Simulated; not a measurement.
**V3Pt: which magnetic state does the SCF reach?**

Aim: see which self-consistent states V3Pt reaches from different starts at one fixed geometry, and which of them is lowest. The cell (8 atoms) is V$_{3}$Pt in the deposited crystal structure (space group Pm-3n). Source: COD entry 1523723, which need not be the ambient phase.

Method: DFT PBE, PAW, plane waves, scalar-relativistic.

### Step 1. The structure to begin with

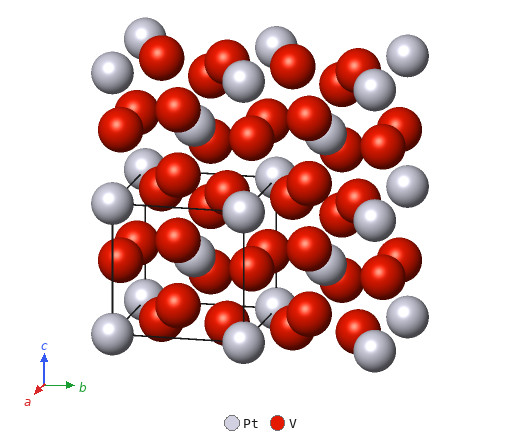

Start, viewed slightly off an axis; platinum light grey, vanadium red. 1×2×2 cells are drawn. Atoms on the faces are drawn again on the opposite ones.

As a file:

```cif
data_structure
_symmetry_space_group_name_H-M 'Pm-3n'
_symmetry_Int_Tables_number 223
_cell_length_a 4.8080
_cell_length_b 4.8080
_cell_length_c 4.8080
_cell_angle_alpha 90.000
_cell_angle_beta 90.000
_cell_angle_gamma 90.000
_cell_volume 111.15
loop_
_atom_site_label
_atom_site_type_symbol
_atom_site_symmetry_multiplicity
_atom_site_Wyckoff_symbol
_atom_site_fract_x
_atom_site_fract_y
_atom_site_fract_z
_atom_site_occupancy
Pt1 Pt 2 a 0.00000 0.00000 0.00000 1
V1 V 6 c 0.25000 0.00000 0.50000 1
```

Labels such as V8 number the atoms in the order of the input file.

The first starts: parallel moments, plain SCF; opposed moments +--+-+, plain SCF; no spin polarisation; spin on, no moments given (the program may seed its own), plain SCF. What is tried next depends on their ends.

A plain SCF has the search for lower states switched off and ends at the first converged state. Ends within 0.2 meV/atom and 0.1 μB count as one state.

Moments by site are taken inside atomic spheres; the rest lies between them.

### Step 2. Parallel moments, plain SCF

Input file input.yaml:

```yaml
crystal:
  lattice:
    - [4.808, 0.0, 0.0]
    - [0.0, 4.808, 0.0]
    - [0.0, 0.0, 4.808]
  atoms:
    - { symbol: Pt, position: [0.0, 0.0, 0.0] }
    - { symbol: Pt, position: [0.5, 0.5, 0.5] }
    - { symbol: V, position: [0.25, 0.0, 0.5], spin: 2.0 }
    - { symbol: V, position: [0.5, 0.75, 0.0], spin: 2.0 }
    - { symbol: V, position: [0.75, 0.0, 0.5], spin: 2.0 }
    - { symbol: V, position: [0.5, 0.25, 0.0], spin: 2.0 }
    - { symbol: V, position: [0.0, 0.5, 0.75], spin: 2.0 }
    - { symbol: V, position: [0.0, 0.5, 0.25], spin: 2.0 }
magnetization:
  spin_polarized: true
hamiltonian:
  xc: pbe
  pseudopotentials: { kind: paw }
basis:
  ecutwfc: 420
kpoints:
  mp_grid: { grid: [5, 5, 5] }
scf:
  occupations: { method: gaussian, width: 0.1 }
  lower_state_search: "off"
output:
  forces: true
  stress: true
```

What it wrote, cut to the lines that bear on the results:

```text
[...]
Pseudopotentials: kind: paw
Pseudopotential: Pt, paw, valence charge 18, recommended cutoff 420 eV (normal), Pt.paw
Pseudopotential: V, paw, valence charge 13, recommended cutoff 420 eV (normal), V.paw
Functional definition: PBE
[...]
Crystal: 8 atoms, lattice volume = 111.146 Å³
Basis set: ecut = 420 eV, 2109 PW (Γ), exchange–correlation on 72×72×72 points (8 copies of the dense FFT grid, shifted against one another)
Bands: 76, of which v1, the nominal top of the filled ones, is band 57 counted from 1 (56 counted from 0)
Symmetry: 48 space group operations
Space group: Pm-3n (ITA 223), of the structure as read, at distance tolerance 4.8e-5 Å
Magnetic group: BNS 223.104 (UNI 1606), of the structure as read, at distance tolerance 4.8e-5 Å
k-points: 10 of 125
[...]
Starting moments: Σ|m| = 12 μB on 6 of 8 sites
[...]
SCF iter   1: F=—  HF=-42543.454035 eV  |F-HF|=—  |Δ(HF+E_count)|=         —  Δρ=2.02e-1 (↑1.54e-1 ↓2.02e-1)  dr2=2.23e2  dr2_m=6.72e0  M=4.498 μB ∫|m|=5.927 μB  β_m=0.30  ethr=3.10e-3  ⟨swp⟩=3.2  Hψ=4258  notcnv=0
[...]
spin=Collinear: Kerker preconditioning applied to the charge; magnetization (m = ρ↑ − ρ↓) channel mixes plain (no charge-response kernel on spin).
[...]
spin-set hold released at iteration 6 (site moments contracting): the magnetisation degrees of freedom join the quasi-Newton model from the next iteration; the mixer history was flushed
[...]
SCF iter  18: F=-42523.979196 eV  HF=-42523.979196 eV  |F-HF|=8.73e-11  |Δ(HF+E_count)|=  5.24e-10  Δρ=2.60e-7 (↑1.58e-7 ↓2.60e-7)  dr2=1.42e-10  dr2_m=2.08e-11  M=-0.000 μB ∫|m|=0.000 μB  ethr=1.00e-12  ⟨swp⟩=1.0  Hψ=3704  notcnv=0
WARN: the starting moments were not kept: the SCF closed with an absolute magnetisation of 3.9e-5 μB, where they sum to 12 μB in size (6 sites). That is at most 0.1 of that sum. Measured as dr2_m measures the in/out step, that magnetisation stands 1.4e-10 eV from none, at or under the [...]
SCF converged after 18 iterations
Magnetization: -0.0000 μB (57.0000 up, 57.0000 down)
Absolute magnetization: 0.0000 μB (∫|ρ↑−ρ↓|, with the PAW one-centre terms)
Spin contamination: 0.0000 ħ² per cell (⟨S²⟩ above its minimum at these occupations)
Per-site moments (μB) at R_I (Å): [(-9.59615127114128e-7, 1.1086984049438333), (-9.59615127216714e-7, 1.1086984049438333), (-4.626687009457772e-6, 0.99165), (-4.6266870093939e-6, 0.99165), (-4.626687009360121e-6, 0.99165), (-4.626687009467366e-6, 0.99165), (-4.626687009503628e-6, [...]
Free energy (F): -42523.979196 eV
[...]
E sigma→0 (E₀):  -42523.944513 eV
Entropy (-TS):   -0.069368 eV (-8.671 meV/atom)
Fermi energy:    18.908278 eV
[...]
--- Forces (eV/Å), atoms counted from 1 ---
  atom   1  Pt     0.00000000    -0.00000000     0.00000000
  atom   2  Pt     0.00000000    -0.00000000    -0.00000000
  atom   3  V     -0.00000000     0.00000000     0.00000000
  atom   4  V     -0.00000000    -0.00000000     0.00000000
  atom   5  V     -0.00000000    -0.00000000     0.00000000
  atom   6  V      0.00000000     0.00000000     0.00000000
  atom   7  V      0.00000000     0.00000000    -0.00000000
  atom   8  V      0.00000000     0.00000000     0.00000000
[...]
--- Stress (GPa, compression-positive) ---
        0.480831       0.000000       0.000000
        0.000000       0.480831       0.000000
        0.000000       0.000000       0.480831
  P = ⅓ Tr σ = 0.4808 GPa (4.808 kbar)
```

Wall time 25 s (2 threads of an x86-64 CPU, shared host); peak memory 0.53 GiB.

Result: non-magnetic, no gap on the k-mesh.

### Step 3. Opposed moments +--+-+, plain SCF

Edit input.yaml of step 2 so:

```diff
@@ -9,6 +9,6 @@
     - { symbol: V, position: [0.25, 0.0, 0.5], spin: 2.0 }
-    - { symbol: V, position: [0.5, 0.75, 0.0], spin: 2.0 }
-    - { symbol: V, position: [0.75, 0.0, 0.5], spin: 2.0 }
+    - { symbol: V, position: [0.5, 0.75, 0.0], spin: -2.0 }
+    - { symbol: V, position: [0.75, 0.0, 0.5], spin: -2.0 }
     - { symbol: V, position: [0.5, 0.25, 0.0], spin: 2.0 }
-    - { symbol: V, position: [0.0, 0.5, 0.75], spin: 2.0 }
+    - { symbol: V, position: [0.0, 0.5, 0.75], spin: -2.0 }
     - { symbol: V, position: [0.0, 0.5, 0.25], spin: 2.0 }
```

What it wrote, cut to the lines that bear on the results:

```text
[... 12 lines as in an earlier run ...]
Symmetry: 6 space group operations
Space group: R32 (ITA 155), of the structure as read, at distance tolerance 4.8e-5 Å
Magnetic group: BNS 167.106 (UNI 1336), of the structure as read, at distance tolerance 4.8e-5 Å
k-points: 19 of 125 (time reversal used)
[... 6 lines as in an earlier run ...]
Starting moments: Σ|m| = 12 μB on 6 of 8 sites
Starting magnetic order: antiferromagnet; an inversion exchanges its spin sublattices: spin-degenerate at every k-point
[... 2 lines as in an earlier run ...]
SCF iter   1: F=—  HF=-42544.739680 eV  |F-HF|=—  |Δ(HF+E_count)|=         —  Δρ=1.70e-1 (↑1.70e-1 ↓1.70e-1)  dr2=2.22e2  dr2_m=3.31e0  M=0.000 μB ∫|m|=7.468 μB  β_m=0.30  ethr=3.10e-3  ⟨swp⟩=3.1  Hψ=8294  notcnv=0
[...]
[... 1 line as in an earlier run ...]
[...]
spin-set hold released at iteration 6 (site moments contracting): the magnetisation degrees of freedom join the quasi-Newton model from the next iteration; the mixer history was flushed
[...]
WARN: the starting moments were not kept: the SCF closed with an absolute magnetisation of 4.1e-5 μB, where they sum to 12 μB in size (6 sites). That is at most 0.1 of that sum. Measured as dr2_m measures the in/out step, that magnetisation stands 1.8e-10 eV from none, at or under the [...]
SCF converged after 23 iterations
Magnetization: -0.0000 μB (57.0000 up, 57.0000 down)
Absolute magnetization: 0.0000 μB (∫|ρ↑−ρ↓|, with the PAW one-centre terms)
Spin contamination: 0.0000 ħ² per cell (⟨S²⟩ above its minimum at these occupations)
Per-site moments (μB) at R_I (Å): [(-5.30113101274647e-7, 1.1086984049438333), (-5.30113101387419e-7, 1.1086984049438333), (-6.6382409076036665e-6, 0.99165), (-3.685451429257301e-6, 0.99165), (-3.685451428957187e-6, 0.99165), (-6.638240907615782e-6, 0.99165), (-3.685451429006894e-6, [...]
Free energy (F): -42523.979196 eV
[...]
E sigma→0 (E₀):  -42523.944512 eV
Entropy (-TS):   -0.069368 eV (-8.671 meV/atom)
Fermi energy:    18.908279 eV
[... 30 lines left out: energy terms, forces, stress ...]
```

Run time: 79 s. Hardware: 2 threads of an x86-64 CPU, shared host; peak memory 0.58 GiB.

This is the state of step 2 again (non-magnetic), after 23 iterations.

### Step 4. No spin polarisation

Input file input.yaml:

```yaml
crystal:
  lattice:
    - [4.808, 0.0, 0.0]
    - [0.0, 4.808, 0.0]
    - [0.0, 0.0, 4.808]
  atoms:
    - { symbol: Pt, position: [0.0, 0.0, 0.0] }
    - { symbol: Pt, position: [0.5, 0.5, 0.5] }
    - { symbol: V, position: [0.25, 0.0, 0.5] }
    - { symbol: V, position: [0.5, 0.75, 0.0] }
    - { symbol: V, position: [0.75, 0.0, 0.5] }
    - { symbol: V, position: [0.5, 0.25, 0.0] }
    - { symbol: V, position: [0.0, 0.5, 0.75] }
    - { symbol: V, position: [0.0, 0.5, 0.25] }
hamiltonian:
  xc: pbe
  pseudopotentials: { kind: paw }
basis:
  ecutwfc: 420
kpoints:
  mp_grid: { grid: [5, 5, 5] }
scf:
  occupations: { method: gaussian, width: 0.1 }
  lower_state_search: "off"
output:
  forces: true
  stress: true
```

What it wrote, cut to the lines that bear on the results:

```text
[... 11 lines as in an earlier run ...]
Bands: 69, of which v1, the nominal top of the filled ones, is band 57 counted from 1 (56 counted from 0)
[... 8 lines as in an earlier run ...]
[...]
[... 2 lines as in an earlier run ...]
SCF iter   1: F=—  HF=-42523.979939 eV  |F-HF|=—  |Δ(HF+E_count)|=         —  Δρ=5.16e-3  dr2=1.44e-2  ethr=1.77e-3  ⟨swp⟩=4.3  Hψ=2110  notcnv=0
[...]
SCF iter   6: F=-42523.979196 eV  HF=-42523.979196 eV  |F-HF|=3.70e-8  |Δ(HF+E_count)|=   1.65e-7  Δρ=1.01e-5  dr2=6.82e-8  ethr=8.77e-11  ⟨swp⟩=2.5  Hψ=2234  notcnv=0
[...]
SCF converged after 6 iterations
Free energy (F): -42523.979196 eV
[...]
E sigma→0 (E₀):  -42523.944512 eV
Entropy (-TS):   -0.069369 eV (-8.671 meV/atom)
Fermi energy:    18.908301 eV
[... 30 lines left out: energy terms, forces, stress ...]
```

It took 6.4 s on 2 threads of an x86-64 CPU, shared host; peak memory 0.46 GiB.

This is the state of step 2 again (non-magnetic), after 6 iterations.

### Step 5. Spin on, no moments given (the program may seed its own), plain SCF

Edit input.yaml of step 4 so:

```diff
@@ -27 +27,3 @@
   stress: true
+magnetization:
+  spin_polarized: true
```

What it wrote, cut to the lines that bear on the results:

```text
band count auto-derived: 76 (N_el = 114.0; filled up to band 57; 69 by the electrons, moments and atoms)
[... 23 lines as in an earlier run ...]
SCF iter   1: F=—  HF=-42553.542309 eV  |F-HF|=—  |Δ(HF+E_count)|=         —  Δρ=1.80e-1 (↑1.80e-1 ↓1.80e-1)  dr2=2.83e2  dr2_m=0.00e0  M=0.000 μB ∫|m|=0.000 μB  β_m=0.30  ethr=3.10e-3  ⟨swp⟩=3.1  Hψ=2193  notcnv=0
[...]
[... 1 line as in an earlier run ...]
[...]
SCF iter  16: F=-42523.979196 eV  HF=-42523.979196 eV  |F-HF|=1.15e-8  |Δ(HF+E_count)|=   8.72e-8  Δρ=2.46e-6 (↑2.46e-6 ↓2.46e-6)  dr2=2.49e-8  dr2_m=0.00e0  M=0.000 μB ∫|m|=0.000 μB  ethr=8.77e-11  ⟨swp⟩=2.0  Hψ=2227  notcnv=0
[...]
this state was not tested for a lower state beside it, because too few of the mixer's solves of this state at the end of the SCF gave a reading for the test (the SCF was short, the solves that were read can be of a state that the SCF has left, the mixer's history had been emptied shortly [...]
SCF converged after 16 iterations
Magnetization: 0.0000 μB (57.0000 up, 57.0000 down)
Absolute magnetization: 0.0000 μB (∫|ρ↑−ρ↓|)
Spin contamination: 0.0000 ħ² per cell (⟨S²⟩ above its minimum at these occupations)
Per-site moments (μB) at R_I (Å): [(0.0, 1.1086984049438333), (0.0, 1.1086984049438333), (0.0, 0.99165), (0.0, 0.99165), (0.0, 0.99165), (0.0, 0.99165), (0.0, 0.99165), (0.0, 0.99165)]
Free energy (F): -42523.979196 eV
[...]
E sigma→0 (E₀):  -42523.944513 eV
Entropy (-TS):   -0.069368 eV (-8.671 meV/atom)
Fermi energy:    18.908260 eV
[... 30 lines left out: energy terms, forces, stress ...]
```

Run time: 17 s. Hardware: 2 threads of an x86-64 CPU, shared host; peak memory 0.52 GiB.

The run ends in the same state as step 2 (non-magnetic); it took 16 iterations.

### Step 6. Parallel moments scaled by 1.5, plain SCF

Input file input.yaml:

```yaml
crystal:
  lattice:
    - [4.808, 0.0, 0.0]
    - [0.0, 4.808, 0.0]
    - [0.0, 0.0, 4.808]
  atoms:
    - { symbol: Pt, position: [0.0, 0.0, 0.0] }
    - { symbol: Pt, position: [0.5, 0.5, 0.5] }
    - { symbol: V, position: [0.25, 0.0, 0.5], spin: 3.0 }
    - { symbol: V, position: [0.5, 0.75, 0.0], spin: 3.0 }
    - { symbol: V, position: [0.75, 0.0, 0.5], spin: 3.0 }
    - { symbol: V, position: [0.5, 0.25, 0.0], spin: 3.0 }
    - { symbol: V, position: [0.0, 0.5, 0.75], spin: 3.0 }
    - { symbol: V, position: [0.0, 0.5, 0.25], spin: 3.0 }
magnetization:
  spin_polarized: true
hamiltonian:
  xc: pbe
  pseudopotentials: { kind: paw }
basis:
  ecutwfc: 420
kpoints:
  mp_grid: { grid: [5, 5, 5] }
scf:
  occupations: { method: gaussian, width: 0.1 }
  lower_state_search: "off"
output:
  forces: true
  stress: true
```

What it wrote, cut to the lines that bear on the results:

```text
[... 11 lines as in an earlier run ...]
Bands: 80, of which v1, the nominal top of the filled ones, is band 57 counted from 1 (56 counted from 0)
[... 10 lines as in an earlier run ...]
Starting moments: Σ|m| = 18 μB on 6 of 8 sites
[... 2 lines as in an earlier run ...]
SCF iter   1: F=—  HF=-42540.659244 eV  |F-HF|=—  |Δ(HF+E_count)|=         —  Δρ=2.09e-1 (↑1.56e-1 ↓2.09e-1)  dr2=2.35e2  dr2_m=6.88e0  M=8.629 μB ∫|m|=10.346 μB  β_m=0.30  ethr=3.10e-3  ⟨swp⟩=3.6  Hψ=4484  notcnv=0
[...]
[... 1 line as in an earlier run ...]
[...]
spin-set hold released at iteration 3 (the charge has settled, or the pull on large starting moments outlasts its swing): the magnetisation degrees of freedom join the quasi-Newton model from the next iteration; the mixer history was flushed
[...]
SCF iter  16: F=-42523.979196 eV  HF=-42523.979196 eV  |F-HF|=5.82e-11  |Δ(HF+E_count)|=  2.47e-10  Δρ=2.53e-7 (↑2.53e-7 ↓1.23e-7)  dr2=9.69e-11  dr2_m=1.23e-11  M=-0.000 μB ∫|m|=0.000 μB  ethr=1.00e-12  ⟨swp⟩=1.0  Hψ=3841  notcnv=0
WARN: the starting moments were not kept: the SCF closed with an absolute magnetisation of 1.7e-5 μB, where they sum to 18 μB in size (6 sites). That is at most 0.1 of that sum. Measured as dr2_m measures the in/out step, that magnetisation stands 2.1e-11 eV from none, at or under the [...]
SCF converged after 16 iterations
Magnetization: -0.0000 μB (57.0000 up, 57.0000 down)
Absolute magnetization: 0.0000 μB (∫|ρ↑−ρ↓|, with the PAW one-centre terms)
Spin contamination: 0.0000 ħ² per cell (⟨S²⟩ above its minimum at these occupations)
[...]
Free energy (F): -42523.979196 eV
[...]
E sigma→0 (E₀):  -42523.944512 eV
Entropy (-TS):   -0.069368 eV (-8.671 meV/atom)
Fermi energy:    18.908279 eV
[... 30 lines left out: energy terms, forces, stress ...]
```

Wall time 27 s (2 threads of an x86-64 CPU, shared host); peak memory 0.53 GiB.

This is the state of step 2 again (non-magnetic), after 16 iterations.

### Step 7. The runs side by side

| step | iterations | state | moments of V3 V4 V5 V6 V7 V8 (μB) | total (μB) | gap (eV) | pressure (GPa) | above lowest (meV/atom) |
| --- | --- | --- | --- | --- | --- | --- | --- |
| 2 | 18 | 1 | 0.00 0.00 0.00 0.00 0.00 0.00 | 0.00 | none | 0.5 | 0.0 |
| 3 | 23 | 1 | 0.00 0.00 0.00 0.00 0.00 0.00 | 0.00 | none | 0.5 | 0.0 |
| 4 | 6 | 1 | 0.00 0.00 0.00 0.00 0.00 0.00 | 0.00 | none | 0.5 | 0.0 |
| 5 | 16 | 1 | 0.00 0.00 0.00 0.00 0.00 0.00 | 0.00 | none | 0.5 | 0.0 |
| 6 | 16 | 1 | 0.00 0.00 0.00 0.00 0.00 0.00 | 0.00 | none | 0.5 | 0.0 |

States are numbered from the lowest. Starts by step: 2 parallel moments, plain SCF; 3 opposed moments +--+-+, plain SCF; 4 no spin polarisation; 5 spin on, no moments given (the program may seed its own), plain SCF; 6 parallel moments scaled by 1.5, plain SCF.

The 5 runs of this session took 2.6 min in all, from 6.4 s to 79 s each.

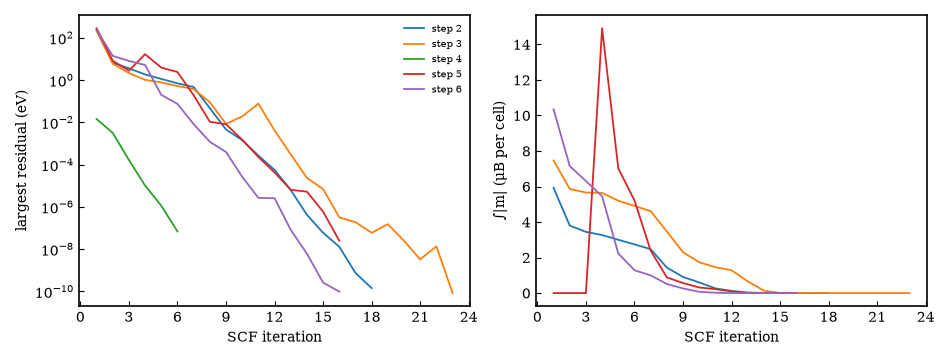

Residual and absolute moment along the iterations.

### Step 8. Summary of results

| quantity | value |
| --- | --- |
| distinct states | 1 from 5 converged runs |
| lowest state | non-magnetic |
| total moment | 0.00 μB per cell |
| gap on the k-mesh | none |
| pressure | 0.5 GPa |
| largest force | 0.000 eV/Å |

**Reading.** The 5 converged runs end in 1 distinct state. Spin polarisation gains nothing here: every starting moment dies out. A lower state than any found can't be excluded.
